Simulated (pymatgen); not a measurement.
# MnBiS₂Cl: X-ray and neutron lines compared

MnBiS₂Cl (space group Pnma, No. 62), a = 9.502 Å, b = 3.880 Å and c = 12.305 Å. Both patterns were computed from this one structure by kinematic theory, for Cr Kα radiation (2.2910 Å) and neutrons of 2.52 Å (nuclear scattering alone). The axis Q = 4π sin θ/λ doesn’t depend on the wavelength, so lines of the same planes stand at the same place.

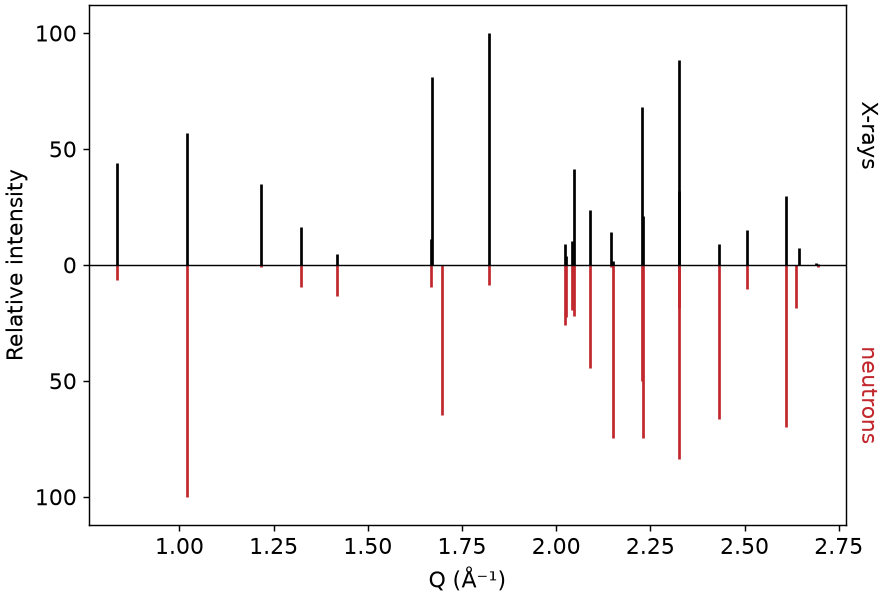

In the range that both cover, (111) (d = 3.448 Å) is the strongest line with X-rays and (002) (d = 6.152 Å) with neutrons. (211) goes from 2 % with X-rays to 75 % with neutrons. (111) goes from 100 % with X-rays to 9 % with neutrons. X-rays scatter from electrons, so Bi with 83 of them outweighs S with 16, and the atoms' scattering falls off towards high Q. Neutrons scatter from nuclei, without such a fall-off, and with scattering lengths that have nothing to do with the number of electrons: 8.5 fm for Bi, −3.7 fm for Mn, 9.6 fm for Cl and 2.8 fm for S. The negative sign of Mn means a phase opposite to that of the other nuclei. The X-ray pattern was computed with the atoms at rest, the neutron pattern with B factors of 0.8 to 1.3 Å². Both patterns are scaled to their strongest line in the range shown; lines under about 0.5 % are missing.

Measured cost of the runs behind these results (pymatgen, MnBiS2Cl), all on 1 thread of Arm Neoverse V2, shared host:

| run | wall time |
| --- | --- |
| X-ray powder pattern | 1.2 s |
| neutron powder pattern | 1.2 s |
